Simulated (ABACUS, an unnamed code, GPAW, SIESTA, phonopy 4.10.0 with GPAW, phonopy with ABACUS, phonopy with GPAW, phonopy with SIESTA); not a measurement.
# TlI (Pm-3m): frozen phonons in the unit cell, part 2 of 2

Aim: the zone-centre modes of TlI (Pm-3m) from the forces on displaced atoms, in more than one program.

unnamed code; DFT LDA, scalar-relativistic, plane waves, PAW (first level; the others are named where they enter).

So far. Step 4 (Relaxation): Little changed from the start: no atom moved by 0.005 Å and no cell edge by 0.1 %. Step 5 (Tight relaxation): The pressure is down to 0.009 GPa, small enough for phonons. The relaxed cell has a = 4.065 Å (conventional setting).

The database entry behind the starting cell differs from later determinations by our own check (0.1 to 0.3 % short, probably kX units), so it need not match the best structure at ambient conditions.

## 6. Linear response in the unnamed code

Linear response needs no supercell and no finite shift, so it serves as the reference. The response to a field is asked too, for the Born charges and infrared strengths.

Input file input.yaml:

```yaml
crystal:
  lattice:
    - [4.064535208, 0.0, 0.0]
    - [0.0, 4.064535208, 0.0]
    - [0.0, 0.0, 4.064535208]
  atoms:
    - { symbol: Tl, position: [0.0, 0.0, 0.0] }
    - { symbol: I, position: [0.5, 0.5, 0.5] }
kpoints:
  mp_grid: { grid: [6, 6, 6] }
hamiltonian:
  xc: lda
scf:
  occupations: { method: fixed }
output:
  eigenvalues: true
phonons:
  method: dfpt
  dielectric: true
  rigid_motions: translations
```

Launch:

```bash
dft run input.yaml --threads 2 --pin off --max-ram 5120MiB --backend cpu --events-out ev --progress --plain --runs-dir out
```

Numbers of over 12 decimals in the logs are rounded to 6 here.

Log:

```text
[...]
Crystal: 2 atoms, lattice volume = 67.148 Å³
Basis set: ecut = 420 eV, 1357 PW (Γ), exchange–correlation on 60×60×60 points (8 copies of the dense FFT grid, shifted against one another)
Bands: 19, of which v1, the nominal top of the filled ones, is band 15 counted from 1 (14 counted from 0)
Symmetry: 48 space group operations
k-points: 40 of 216 (irreducible under 8 space group operations, time reversal used)
[...]
SCF iter   1: F=—  HF=-18503.521965 eV  |F-HF|=—  |Δ(HF+E_count)|=         —  Δρ=4.55e-3  dr2=1.10e-2  ethr=1.77e-3  ⟨swp⟩=5.0  Hψ=3323  notcnv=0  defer=73
[...]
SCF iter   8: F=-18503.516529 eV  HF=-18503.516529 eV  |F-HF|=0.00e0  |Δ(HF+E_count)|=  2.47e-10  Δρ=1.64e-7  dr2=1.50e-11  ethr=1.00e-12  ⟨swp⟩=9.8  Hψ=5035  notcnv=0
SCF 1 converged in 8 iterations: F = -18503.516529 eV  dr2 = 1.50e-11
[...]
DFPT response loops at Γ: preconditioner auto → none (the input reference at scf.mixing.eps_inf says where Resta's filter doesn't serve); β = 0.50; Broyden in place of MSR1
── the response to a field inside a basis, on 8×8×8 k-points: an SCF that follows is theirs, and a resumed run solves both again ──
Bands: 16, of which v1, the nominal top of the filled ones, is band 15 counted from 1 (14 counted from 0)
k-points: 20
[...]
Eigensolver: Dense (20 Hₖ)
SCF iter   1: F=—  HF=-18503.517449 eV  |F-HF|=—  |Δ(HF+E_count)|=         —  Δρ=1.01e-4  dr2=1.09e-5  ethr=1.00e-1
[...]
SCF iter   3: F=-18503.517445 eV  HF=-18503.517445 eV  |F-HF|=2.54e-8  |Δ(HF+E_count)|=   6.82e-7  Δρ=9.68e-6  dr2=8.09e-8  ethr=8.15e-9
SCF 1 converged in 3 iterations: F = -18503.517445 eV  dr2 = 8.09e-8
[...]
WARN: field response: ε∞ stands inside a basis, on 8×8×8 points; the force constants stand on the 6×6×6 k-mesh, whose period is 9.81 times the interband length at k = (0.0000, 0.0000, -0.5000), direct gap 1.597 eV, under 14: take them and everything formed from them as unconverged, and compare with a denser kpoints.mp_grid
SCF converged after 8 iterations
Free energy (F): -18503.516529 eV
[...]
Internal energy: -18503.516529 eV  (E = F + TS)
E sigma→0 (E₀):  -18503.516529 eV
Fermi energy:    7.288293 eV
[...]
--- Band table (eV; the first three rows and the last of 40) ---
  k-point 0: bands = [... 11 lower, 2.5827, 5.9713, 5.9713, 5.9713, 12.7450, 12.7450, 14.0032, 14.0032]
  k-point 1: bands = [... 11 lower, 2.1818, 6.1056, 6.1370, 6.1370, 12.0718, 12.9035, 13.4309, 13.4309]
  k-point 2: bands = [... 11 lower, 1.4172, 6.5180, 6.5180, 6.6516, 10.0696, 12.3589, 12.3589, 13.3259]
  k-point 39: bands = [... 11 lower, 3.7302, 5.1137, 5.1137, 5.1137, 8.3890, 8.3890, 8.3890, 20.5496]
--- Phonons (Γ-DFPT): 2 representative perturbations + reference, on 40 of 216 k-points (Σ response iterations 6) ---
  k mesh reduced under 8 symmetry operations, with k and −k counted as one. Each operation leaves every solved perturbation unchanged. A smaller set is not considered because the run solves the response to a homogeneous field
  ASR residual: 3.081e-5 → 0.000e0 eV/Å²; symmetrization residual: 1.245e-6 eV/Å²
  ASR residual per site (eV/Å²): 3.08e-5 1.60e-5
  Γ frequencies (cm⁻¹): 0.00 0.00 0.00 36.67 36.67 36.67
  ε∞ (high-frequency dielectric tensor):
        8.286003     0.000000     0.000000
        0.000000     8.286003     0.000000
        0.000000     0.000000     8.286003
  ε⁰ (static dielectric tensor: ions relaxed, cell fixed):
       46.984005    -0.000000    -0.000000
       -0.000000    46.984005     0.000000
       -0.000000     0.000000    46.984005
  ε⁰ − ε∞ (ionic part):
       38.698002    -0.000000    -0.000000
       -0.000000    38.698002     0.000000
       -0.000000     0.000000    38.698002
  softest optical mode at Γ: 36.67 cm⁻¹; the repairs (sum rule, projections) moved no ω² at Γ by more than (0.24 cm⁻¹)²
  Born effective charges Z* (e; rows j = field, columns β = displacement):
    site 0:
         2.35809   -0.00000    0.00000
         0.00000    2.35809    0.00000
        -0.00000    0.00000    2.35809
    site 1:
        -2.35809    0.00000    0.00000
        -0.00000   -2.35809    0.00000
         0.00000    0.00000   -2.35809
  Z* charge neutrality: 1.739e-4 e pre-enforcement
  solved inside a basis spanned on kpoints, on 8×8×8 k-points transformed towards the longest dipole: ε∞ is read to err by 2.9e-2, Z* by 1.8e-2 e (field_mesh: kpoints solves on kpoints); Z* is corrected for what the basis lacks
  optical modes at Γ without the LO–TO term, one row a degenerate level:
      ω (cm⁻¹)  modes    IR ((D/Å)²/amu)
         36.67      3             4.9157
  optical modes at Γ + LO–TO along q̂ = [1.0000, 0.0000, 0.0000]:
      ω (cm⁻¹)  modes    IR ((D/Å)²/amu)
         36.67      2             3.2772
         87.33      1             1.6386
  optical modes at Γ + LO–TO along q̂ = [0.0000, 1.0000, 0.0000]:
      ω (cm⁻¹)  modes    IR ((D/Å)²/amu)
         36.67      2             3.2772
         87.33      1             1.6386
  optical modes at Γ + LO–TO along q̂ = [0.0000, 0.0000, 1.0000]:
      ω (cm⁻¹)  modes    IR ((D/Å)²/amu)
         36.67      2             3.2772
         87.33      1             1.6386
```

Run time: 19 s. Hardware: 2 threads of Intel Xeon 6975P-C (Granite Rapids), shared host; peak memory 0.6 GiB; 35 s of CPU time.

Numbers from this step:

```
sum-rule residual before enforcement             : 3.08e-5 eV/Å²
miss of the charge sum rule                      : 1.74e-4 e
estimated error of the dielectric tensor         : 0.02892
estimated error of the Born charges              : 0.01782 e
highest optical zone-centre mode (no LO-TO term) : 36.67 cm⁻¹
lowest optical zone-centre mode                  : 36.67 cm⁻¹
mean high-frequency dielectric constant          : 8.286
largest Born charge in size (third of the trace) : 2.358 e
mean static dielectric constant                  : 46.98
highest mode moved by the LO-TO term             : 87.33 cm⁻¹
```

No LO-TO term; unit eigenvectors of the mass-weighted matrix. The modes at Γ (shares of kinetic energy by element, %):

```csv
mode,frequency (cm⁻¹),symmetry,Tl %,I %
1,0.0,T1u,62,38
2,0.0,T1u,62,38
3,0.0,T1u,62,38
4,36.7,T1u,38,62
5,36.7,T1u,38,62
6,36.7,T1u,38,62
```

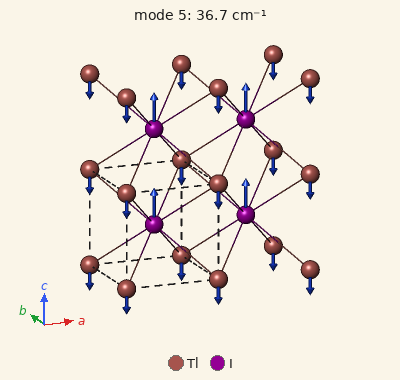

Displacement patterns of mode 5 at Γ; arrows are exaggerated. 2×1×2 cells are drawn. Some periodic images of atoms are drawn too.

Transverse modes. Lines of the infrared spectrum (strongest = 100):

```csv
position (cm⁻¹),label,"IR intensity ((D/Å)²/amu), degenerate modes summed, relative"
37,T1u,100
```

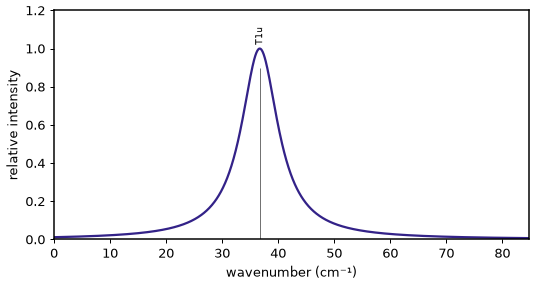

The infrared spectrum, broadened with Lorentzians of width 8 cm⁻¹; bars mark the lines.

The lowest optical mode at Γ lies at 37 cm⁻¹.

## 7. Forces on displaced atoms, GPAW LDA

At the zone centre all cells move alike, so single atoms of the unit cell are moved, by 0.03 Å along the few directions that symmetry leaves unlike. Plane waves don't move with the atoms and converge with the cutoff; the PAW setups add fixed atomic parts.

This step: DFT LDA, scalar-relativistic, plane waves, GPAW PAW setups (GPAW 26.7.0).

Input file forces.py:

```python
import os
import numpy as np
from ase.io import read, write
from gpaw import GPAW, PW, FermiDirac
from glob import glob
from ase.parallel import parprint, world

def calculator(label):
    return GPAW(mode=PW(400), xc='LDA', kpts={'size': (6, 6, 6), 'gamma': True}, occupations=FermiDirac(0.01),
                convergence={'forces': 1e-4, 'density': 1e-7}, maxiter=200, txt=label + '.txt')

forces = []
for name in sorted(glob('POSCAR-*')):
    atoms = read(name, format='vasp')
    atoms.calc = calculator(name.replace('POSCAR', 'disp'))
    forces.append(atoms.get_forces())
    parprint(name, 'energy', round(atoms.get_potential_energy(), 6), 'eV  largest force', round(float(abs(forces[-1]).max()), 5), 'eV/A', flush=True)
if world.rank == 0:
    np.save('forces.npy', np.array(forces))
```

Input file POSCAR:

```
Tl I 
 1.0000000000000000
     4.0645352080109474   -0.0000000000000000    0.0000000000000000
    -0.0000000000000000    4.0645352080109474    0.0000000000000000
     0.0000000000000000    0.0000000000000000    4.0645352080109474
 Tl  I  
   1   1
Direct
 -0.0000000000000000 -0.0000000000000000 -0.0000000000000000
  0.5000000000000000  0.5000000000000000  0.5000000000000000
```

Input file displace.py:

```python
import phonopy
from phonopy.interface.calculator import read_crystal_structure, write_supercells_with_displacements

cell, info = read_crystal_structure('POSCAR', interface_mode='vasp')
ph = phonopy.Phonopy(cell, supercell_matrix=[1, 1, 1], primitive_matrix='P')
ph.generate_displacements(distance=0.03)
write_supercells_with_displacements('vasp', ph.supercell, ph.supercells_with_displacements)
ph.save('phonopy_disp.yaml')
print(len(ph.supercells_with_displacements), 'displaced supercells of', len(ph.supercell), 'atoms')
```

Launch:

```bash
python displace.py
mpirun -n 2 gpaw python forces.py
```

Log:

```text
POSCAR-001 energy -6.159193 eV  largest force 0.01078 eV/A
POSCAR-002 energy -6.159194 eV  largest force 0.01071 eV/A
```

The largest force component is 0.011 eV/Å.

## 8. Force constants by phonopy, GPAW LDA

Forces over shifts give the constants, symmetry fills in the rest, and the drift of the forces is removed so that the acoustic modes vanish at Γ.

Input file phonons.py:

```python
import numpy as np
import phonopy

ph = phonopy.load('phonopy_disp.yaml', produce_fc=False, is_nac=False)
f = np.load('forces.npy')
ph.forces = f - f.mean(axis=1, keepdims=True)
ph.produce_force_constants()
ph.symmetrize_force_constants()
ph.run_qpoints([[0, 0, 0]])
print('THz', np.round(ph.qpoints.frequencies[0], 3))
ph.set_irreps([0, 0, 0], degeneracy_tolerance=0.05)
ph.show_irreps()
```

Launch:

```bash
python phonons.py
```

Log:

```text
THz [-0.     0.     0.     1.057  1.057  1.057]

-------------------------------
  Irreducible representations
-------------------------------
q-point: [0. 0. 0.]
Point group: m-3m
Point group at q-point: m-3m

Original rotation matrices:

     1         2         3         4         5         6
 --------  --------  --------  --------  --------  --------
  1  0  0  -1  0  0   0 -1  0   0  1  0  -1  0  0   1  0  0
  0  1  0   0 -1  0   1  0  0  -1  0  0   0 -1  0   0  1  0
  0  0  1   0  0 -1   0  0  1   0  0 -1   0  0  1   0  0 -1

     7         8         9        10        11        12
 --------  --------  --------  --------  --------  --------
  0  1  0   0 -1  0   1  0  0  -1  0  0   0 -1  0   0  1  0
 -1  0  0   1  0  0   0 -1  0   0  1  0  -1  0  0   1  0  0
  0  0  1   0  0 -1   0  0 -1   0  0  1   0  0 -1   0  0  1

    13        14        15        16        17        18
 --------  --------  --------  --------  --------  --------
 -1  0  0   1  0  0   0  1  0   0 -1  0   0  0  1   0  0 -1
  0  1  0   0 -1  0   1  0  0  -1  0  0   1  0  0  -1  0  0
  0  0 -1   0  0  1   0  0 -1   0  0  1   0  1  0   0 -1  0

    19        20        21        22        23        24
 --------  --------  --------  --------  --------  --------
  0  0  1   0  0 -1   0  0  1   0  0 -1   0  0  1   0  0 -1
  0 -1  0   0  1  0  -1  0  0   1  0  0   0  1  0   0 -1  0
  1  0  0  -1  0  0   0 -1  0   0  1  0  -1  0  0   1  0  0

    25        26        27        28        29        30
 --------  --------  --------  --------  --------  --------
  0  0 -1   0  0  1   0  0 -1   0  0  1   0  0 -1   0  0  1
  1  0  0  -1  0  0   0 -1  0   0  1  0  -1  0  0   1  0  0
  0 -1  0   0  1  0  -1  0  0   1  0  0   0  1  0   0 -1  0

    31        32        33        34        35        36
 --------  --------  --------  --------  --------  --------
  0  0 -1   0  0  1   0  1  0   0 -1  0   1  0  0  -1  0  0
[...]
37        38        39        40        41        42
 --------  --------  --------  --------  --------  --------
[...]
43        44        45        46        47        48
 --------  --------  --------  --------  --------  --------
[...]
Transformation matrix:

 1.000  0.000  0.000
 0.000  1.000  0.000
 0.000  0.000  1.000

Rotation matrices after transformation matrix:

     E         i        C4        S4       C4^2       sgh
 --------  --------  --------  --------  --------  --------
[...]
C4        S4       C4^2       sgh       C2        sgd
 --------  --------  --------  --------  --------  --------
[...]
C4^2       sgh       C2        sgd       C3        S6
 --------  --------  --------  --------  --------  --------
[...]
C2        sgd       C3        S6        C4        S4
 --------  --------  --------  --------  --------  --------
[...]
C3        S6        C2        sgd       C3        S6
 --------  --------  --------  --------  --------  --------
[...]
C4        S4        C3        S6        C4        S4
 --------  --------  --------  --------  --------  --------
[...]
0  1  0   0 -1  0   0  0  1   0  0 -1   0  0  1   0  0 -1
  1  0  0  -1  0  0   1  0  0  -1  0  0   0 -1  0   0  1  0

    C3        S6        C2        sgd       C3        S6
 --------  --------  --------  --------  --------  --------
  0 -1  0   0  1  0  -1  0  0   1  0  0   0 -1  0   0  1  0
  0  0  1   0  0 -1   0  0  1   0  0 -1   0  0 -1   0  0  1
 -1  0  0   1  0  0   0  1  0   0 -1  0   1  0  0  -1  0  0

    C2        sgd       C3        S6        C4        S4
 --------  --------  --------  --------  --------  --------
 -1  0  0   1  0  0   0  1  0   0 -1  0   1  0  0  -1  0  0
  0  0 -1   0  0  1   0  0 -1   0  0  1   0  0 -1   0  0  1
  0 -1  0   0  1  0  -1  0  0   1  0  0   0  1  0   0 -1  0

Character table:

  1 (  -0.000): T1u
    ( 3,   0.0) ( 3, 180.0) ( 1,   0.0) ( 1, 180.0) ( 1, 180.0) ( 1,   0.0)
    ( 1,   0.0) ( 1, 180.0) ( 1, 180.0) ( 1,   0.0) ( 1, 180.0) ( 1,   0.0)
    ( 1, 180.0) ( 1,   0.0) ( 1, 180.0) ( 1,   0.0) ( 0,   0.0) ( 0,   0.0)
    ( 1, 180.0) ( 1,   0.0) ( 0,   0.0) ( 0,   0.0) ( 1,   0.0) ( 1, 180.0)
    ( 0,   0.0) ( 0,   0.0) ( 1, 180.0) ( 1,   0.0) ( 0,   0.0) ( 0,   0.0)
    ( 1,   0.0) ( 1, 180.0) ( 0,   0.0) ( 0,   0.0) ( 1,   0.0) ( 1, 180.0)
    ( 0,   0.0) ( 0,   0.0) ( 1, 180.0) ( 1,   0.0) ( 0,   0.0) ( 0,   0.0)
    ( 1, 180.0) ( 1,   0.0) ( 0,   0.0) ( 0,   0.0) ( 1,   0.0) ( 1, 180.0)

  4 (   1.057): T1u
    ( 3,   0.0) ( 3, 180.0) ( 1,   0.0) ( 1, 180.0) ( 1, 180.0) ( 1,   0.0)
    ( 1,   0.0) ( 1, 180.0) ( 1, 180.0) ( 1,   0.0) ( 1, 180.0) ( 1,   0.0)
    ( 1, 180.0) ( 1,   0.0) ( 1, 180.0) ( 1,   0.0) ( 0,   0.0) ( 0,   0.0)
    ( 1, 180.0) ( 1,   0.0) ( 0,   0.0) ( 0,   0.0) ( 1,   0.0) ( 1, 180.0)
    ( 0,   0.0) ( 0,   0.0) ( 1, 180.0) ( 1,   0.0) ( 0,   0.0) ( 0,   0.0)
    ( 1,   0.0) ( 1, 180.0) ( 0,   0.0) ( 0,   0.0) ( 1,   0.0) ( 1, 180.0)
    ( 0,   0.0) ( 0,   0.0) ( 1, 180.0) ( 1,   0.0) ( 0,   0.0) ( 0,   0.0)
    ( 1, 180.0) ( 1,   0.0) ( 0,   0.0) ( 0,   0.0) ( 1,   0.0) ( 1, 180.0)
```

Worked out from the results:

```yaml
highest_optical_zone_centre_mode_no_lo_to_term: 35.24 cm⁻¹
lowest_optical_zone_centre_mode: 35.24 cm⁻¹
```

No LO-TO term; unit eigenvectors of the mass-weighted matrix. The modes at Γ (shares of kinetic energy by element, %):

| mode | frequency (cm⁻¹) | symmetry | Tl % | I % |
| --- | --- | --- | --- | --- |
| 1 | 0.0 | T1u | 62 | 38 |
| 2 | 0.0 | T1u | 62 | 38 |
| 3 | 0.0 | T1u | 62 | 38 |
| 4 | 35.2 | T1u | 38 | 62 |
| 5 | 35.2 | T1u | 38 | 62 |
| 6 | 35.2 | T1u | 38 | 62 |

The highest optical mode goes from 36.7 cm⁻¹ in the first level to 35.2 cm⁻¹ in the same cell.

## 9. The two compared: unnamed-code LDA and GPAW LDA 400

Modes are matched by rank at each shared wavevector, so modes of unlike symmetry can be paired where their order differs.

Worked out from the results:

```
root-mean-square difference : 1.43 cm⁻¹
largest difference          : 1.43 cm⁻¹
```

Mode numbers are those of the first run; the acoustic modes at Γ are left out. Frequencies side by side, by row:

```
q (reciprocal lattice)  mode  unnamed LDA (cm⁻¹)  GPAW LDA 400 (cm⁻¹)
                 0 0 0     4              36.67                35.24
                 0 0 0     5              36.67                35.24
                 0 0 0     6              36.67                35.24
```

The largest difference on the solved modes is 1.43 cm⁻¹, 3.9 % of the first level's highest frequency.

## 10. The ladder

Results are set side by side.

Optical modes at the zone centre, no LO-TO term. Levels:

```csv
level,volume (Å³/atom),highest (cm⁻¹),median (cm⁻¹),lowest optical (cm⁻¹),imaginary modes,CPU time (s)
unnamed-code LDA,33.57,36.7,36.7,36.7,0,35.4
GPAW LDA 400,33.57,35.2,35.2,35.2,0,-
```

The highest mode spans 35.2 to 36.7 cm⁻¹ over the rows.

## 11. Results

```
space group after relaxation                                   : Pm-3m
volume per atom                                                : 33.6 Å³
gap on the k-mesh                                              : 1.10 eV
highest and lowest optical mode, unnamed-code LDA                    : 37 and 37 cm⁻¹
highest and lowest optical mode, GPAW LDA 400                  : 35 and 35 cm⁻¹
highest optical zone-centre mode (no LO-TO term) (first level) : 36.7 cm⁻¹
```

In words: With unnamed-code LDA the optical modes of TlI at the zone centre lie at 37 cm⁻¹, so it is stable at Γ. Without the LO-TO term the highest polar mode is the transverse one. In the first level's cell, GPAW LDA 400 misses unnamed-code LDA by 3.9 % of its highest frequency (root mean square). The unnamed code's log warns that its response is not converged in the k mesh. Where modes are paired by rank, a crossing of modes can hide larger changes than these shares show. Run on this crystal but set aside and not shown: ABACUS LDA (its cell was relaxed at a cutoff where Pulay stress shrinks it; it missed the first level by 4.1 % in the root mean square); SIESTA LDA SZP (a grid too coarse for forces; it missed the first level by 47 % in the root mean square). No row of the table has an imaginary mode at the zone centre; other wavevectors were not solved. No LO-TO term was added to the displaced-cell results, so polar modes near Γ lack their splitting. These are harmonic frequencies at zero temperature: anharmonic shifts and linewidths and thermal expansion are left out. Spin-orbit coupling is left out, which can matter for the heavy elements here. The unnamed code's log warns that force constants on this k mesh are to be taken as unconverged.

[Host names and launcher messages were left out of these logs when they were recorded.]

[Logs are printed without paths, hosts, clocks, repeated set-up lines and the standing remarks that a program may print on its own settings, such as how far it seeks lower states.]

[Hosts, paths, dates, database ids (printed as entryN), source tags and the programs' standing remarks are cut or masked in the printed files.]
